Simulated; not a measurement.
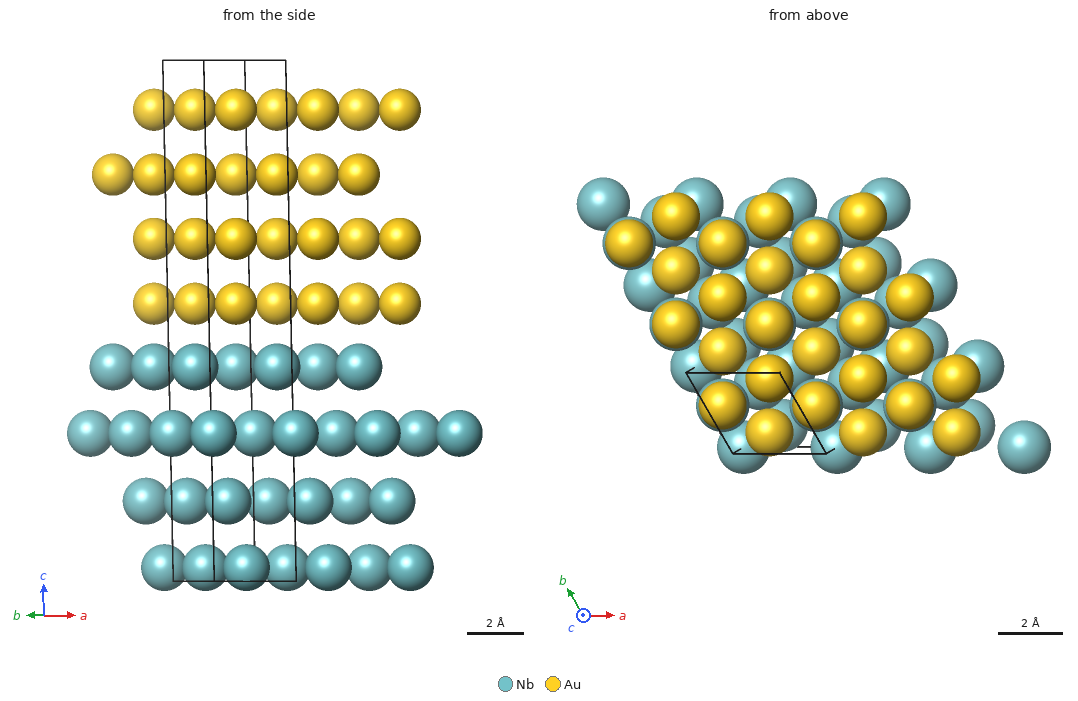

A spheres-only picture of a periodic stack of two materials, seen from the side and from above; the box is the simulation cell in a reduced setting, and 3×3 cells are drawn in the plane (a layer on the cell's face shows at both ends).

Which crystals and which planes make up the interface?

Answer. Nb (1 1 1) (Fm-3m, 4 atoms) and Au (1 1 1) (Fm-3m, 4 atoms).

Give the in-plane cell and the period of the stack.

Answer. The in-plane vectors are 2.95 and 2.95 Å long, those of Nb, to which Au is strained; the stack repeats after 18.7 Å.

The atoms and the stacking vector were relaxed with DFT PBEsol, scalar-relativistic, plane waves, PAW, the in-plane cell held. The two parents, named as they started, are listed structures, not always the stable forms, and thin layers can change their stacking on relaxation.

Cost: the PBEsol cell relaxation behind this (8 atoms in its input) took 9.8 min of wall time on one thread (processor not recorded). The program was a development build.
